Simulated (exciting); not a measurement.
## Sn L₃-edge absorption of SnS, all-electron BSE

Wanted: the near-edge spectrum and the bound core excitons at the Sn L₃ edge of SnS.

Method: X-ray absorption, core-level Bethe-Salpeter equation, exchange and statically screened direct term, Tamm-Dancoff, all-electron LAPW+lo LDA, in exciting sodium.

### 1. Set-up

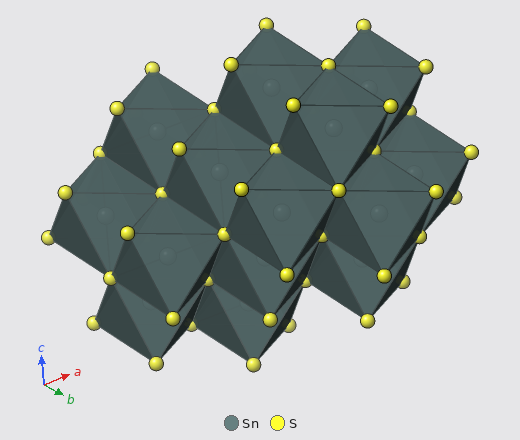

Start, viewed from a free direction; tin teal, sulfur yellow. 2×1×1 cells are drawn. This picture shows the conventional cell, with its axes. Some periodic images of atoms are drawn too.

Coordinates:

```cif
data_structure
_symmetry_space_group_name_H-M 'P 1'
_symmetry_Int_Tables_number 1
_cell_length_a 4.1012
_cell_length_b 4.1012
_cell_length_c 4.1012
_cell_angle_alpha 60.000
_cell_angle_beta 60.000
_cell_angle_gamma 60.000
_cell_volume 48.78
loop_
_atom_site_label
_atom_site_type_symbol
_atom_site_fract_x
_atom_site_fract_y
_atom_site_fract_z
_atom_site_occupancy
Sn1 Sn 0.50000 0.50000 0.50000 1
S2 S 0.00000 0.00000 0.00000 1
```

Differences between curves are given as r.m.s. difference over r.m.s. height.

### 2. Ground state

The species files are the program's own, with muffin-tin radii set in the input.

The input, input.xml:

```
<input>
  <title>SnS</title>
  <structure speciespath="." autormt="false" epslat="1.0e-5">
    <crystal>
      <basevect>0.0000000000 5.4802057604 5.4802057604</basevect>
      <basevect>5.4802057604 0.0000000000 5.4802057604</basevect>
      <basevect>5.4802057604 5.4802057604 0.0000000000</basevect>
    </crystal>
    <species speciesfile="Sn.xml" rmt="2.300">
      <atom coord="0.5000000000 0.5000000000 0.5000000000"/>
    </species>
    <species speciesfile="S.xml" rmt="2.300">
      <atom coord="0.0000000000 0.0000000000 0.0000000000"/>
    </species>
  </structure>
  <groundstate do="fromscratch" xctype="LDA_PW" ngridk="4 4 4" rgkmax="7" gmaxvr="14" nempty="8" swidth="0.001" maxscl="100" epsengy="1e-5"/>
</input>
```

The run is started by

```bash
$ OMP_NUM_THREADS=1 mpirun -n 2 exciting
```

Output:

```text
EXCITING SODIUM started
********************************************************************************
* Ground-state run starting from atomic densities                              *
********************************************************************************
+ Starting initialization                                                      +
 Lattice vectors (cartesian) :
      0.0000000000      5.4802057604      5.4802057604
      5.4802057604      0.0000000000      5.4802057604
      5.4802057604      5.4802057604      0.0000000000
 Reciprocal lattice vectors (cartesian) :
     -0.5732618064      0.5732618064      0.5732618064
      0.5732618064     -0.5732618064      0.5732618064
      0.5732618064      0.5732618064     -0.5732618064
 Unit cell volume                           :     329.1702597948
 Brillouin zone volume                      :       0.7535620429
 Species :    1 (Sn)
     parameters loaded from                 :    Sn.xml
     name                                   :    tin
     nuclear charge                         :     -50.00000000
     electronic charge                      :      50.00000000
     atomic mass                            :  216395.09200000
     muffin-tin radius                      :       2.30000000
     # of radial points in muffin-tin       :     400
     atomic positions (lattice) :
       1 :   0.00000000  0.00000000  0.00000000
 Species :    2 (S)
     parameters loaded from                 :    S.xml
     name                                   :    sulphur
     nuclear charge                         :     -16.00000000
     electronic charge                      :      16.00000000
     atomic mass                            :   58452.74216000
     muffin-tin radius                      :       2.30000000
     # of radial points in muffin-tin       :     300
     atomic positions (lattice) :
       1 :   0.50000000  0.50000000  0.50000000
 Total number of atoms per unit cell        :       2
 Spin treatment                             :    spin-unpolarised
 Number of Bravais lattice symmetries       :      48
 Number of crystal symmetries               :      48
 k-point grid                               :       4    4    4
 Total number of k-points                   :       8
 k-point set is reduced with crystal symmetries
 R^MT_min * |G+k|_max (rgkmax)              :       7.00000000
 Species with R^MT_min                      :       1 (Sn)
 Maximum |G+k| for APW functions            :       3.04347826
 Maximum |G| for potential and density      :      14.00000000
 G-vector grid sizes                        :      36    36    36
 Total number of G-vectors                  :   15353
 Maximum angular momentum used for
     APW functions                          :       8
     computing H and O matrix elements      :       8
     potential and density                  :       8
     inner part of muffin-tin               :       2
 Total nuclear charge                       :     -66.00000000
 Total electronic charge                    :      66.00000000
 Total core charge                          :      40.00000000
 Total valence charge                       :      26.00000000
 Number of empty states                     :       8
 Total number of valence states             :      22
 Maximum Hamiltonian size                   :     190
 Maximum number of plane-waves              :     169
 Total number of local-orbitals             :      21
 Exchange-correlation type                  :       3
     Perdew-Wang, Phys. Rev. B 45, 13244 (1992)
 Smearing scheme                            :    Gaussian
 Smearing width                             :       0.00100000
 Using multisecant Broyden potential mixing
+ Ending initialization                                                        +
********************************************************************************
* Groundstate module started                                                   *
********************************************************************************
 Output level for this task is set to normal
+ Self-consistent loop started                                                 +
 Density and potential initialised from atomic data
+ SCF iteration number :    1                                                  +
 Total energy                               :     -6568.50307088
 _______________________________________________________________
 Fermi energy                               :         0.20547183
 Kinetic energy                             :      6899.85192892
 Coulomb energy                             :    -13283.98043107
 Exchange energy                            :      -178.33893707
 Correlation energy                         :        -6.03563166
 DOS at Fermi energy (states/Ha/cell)       :         0.00000000
 Electron charges :
     core                                   :        40.00000000
     core leakage                           :         0.00044288
     valence                                :        26.00000000
     interstitial                           :         3.86068411
     charge in muffin-tin spheres :
                  atom     1    Sn          :        47.17358493
                  atom     2     S          :        14.96573096
     total charge in muffin-tins            :        62.13931589
     total charge                           :        66.00000000
 Estimated fundamental gap                  :         0.01368642
        valence-band maximum at    3      0.5000  0.0000  0.0000
     conduction-band minimum at    3      0.5000  0.0000  0.0000
[... further iterations ...]
| Convergence targets achieved. Performing final SCF iteration                 +
 Total energy                               :     -6571.79710339
 _______________________________________________________________
 Fermi energy                               :         0.20071490
 Kinetic energy                             :      6897.01762454
 Coulomb energy                             :    -13284.47183167
 Exchange energy                            :      -178.30971425
 Correlation energy                         :        -6.03318200
 DOS at Fermi energy (states/Ha/cell)       :         0.00000000
 Electron charges :
     core                                   :        40.00000000
     core leakage                           :         0.00043856
     valence                                :        26.00000000
     interstitial                           :         4.01895789
     charge in muffin-tin spheres :
                  atom     1    Sn          :        47.28739708
                  atom     2     S          :        14.69364503
     total charge in muffin-tins            :        61.98104211
     total charge                           :        66.00000000
 Estimated fundamental gap                  :         0.02360219
        valence-band maximum at    3      0.5000  0.0000  0.0000
     conduction-band minimum at    3      0.5000  0.0000  0.0000
+ Self-consistent loop stopped                                                 +
 STATE.OUT is written
********************************************************************************
* Groundstate module stopped                                                   *
********************************************************************************
 Total time spent (seconds)                 :        26.02
- CAUTION! Warnings have been written in file WARNING.OUT !                    -
| EXCITING SODIUM stopped                                                      =
```

It took 28 s on 2 MPI ranks of Intel Xeon at 2.50GHz (Skylake/Cascade Lake), shared host.

The warnings file holds hints only, no warning.

The mesh shows a gap of 0.64 eV. Core levels (Dirac, from the valence top):

```csv
atom,level,energy (eV)
Sn,2s1/2,-4367.6
Sn,2p1/2,-4081.7
Sn,2p3/2,-3851.3
Sn,3s1/2,-838.8
Sn,3p1/2,-722.4
Sn,3p3/2,-680.4
Sn,3d3/2,-474.0
Sn,3d5/2,-465.3
Sn,4s1/2,-129.1
```

### 3. A richer basis for the empty states

Each species file gets more local orbitals, built from u and its energy derivative at 0.15 Ha and u at 0.9 Ha.

input.xml is that of step 2.

The input, SPECIES.xml, added lines:

```
<lo l="L">  <!-- L = 0, 1, 2 -->
  <wf matchingOrder="0" trialEnergy="0.1500" searchE="false"/>
  <wf matchingOrder="1" trialEnergy="0.1500" searchE="false"/>
  <wf matchingOrder="0" trialEnergy="0.9000" searchE="false"/>
</lo>
```

The run is started by

```bash
$ OMP_NUM_THREADS=1 mpirun -n 2 exciting
```

Output:

```text
EXCITING SODIUM started
********************************************************************************
* Ground-state run starting from atomic densities                              *
********************************************************************************
+ Starting initialization                                                      +
[... lattice and species ...]
 Spin treatment                             :    spin-unpolarised
 Number of Bravais lattice symmetries       :      48
[...]
+ Self-consistent loop stopped                                                 +
 STATE.OUT is written
********************************************************************************
* Groundstate module stopped                                                   *
********************************************************************************
 Total time spent (seconds)                 :        23.95
- CAUTION! Warnings have been written in file WARNING.OUT !                    -
| EXCITING SODIUM stopped                                                      =
[key lines of the parts left out:]
Total energy                               :     -6571.79736165
Fermi energy                               :         0.20096298
```

Wall time 26 s (2 MPI ranks).

Against the first ground state the total energy moves by -4 meV an atom and the gap by 0.01 eV.

[end of part 1 of 2]

[Banner, clock and machine lines of the logs are left out without a mark of their own.]

[Logs are printed without paths, hosts, clocks, repeated set-up lines and the standing remarks that a program may print on its own settings, such as how far it seeks lower states.]

[Hosts, paths, dates, database ids (printed as entryN), source tags and the programs' standing remarks are cut or masked in the printed files.]
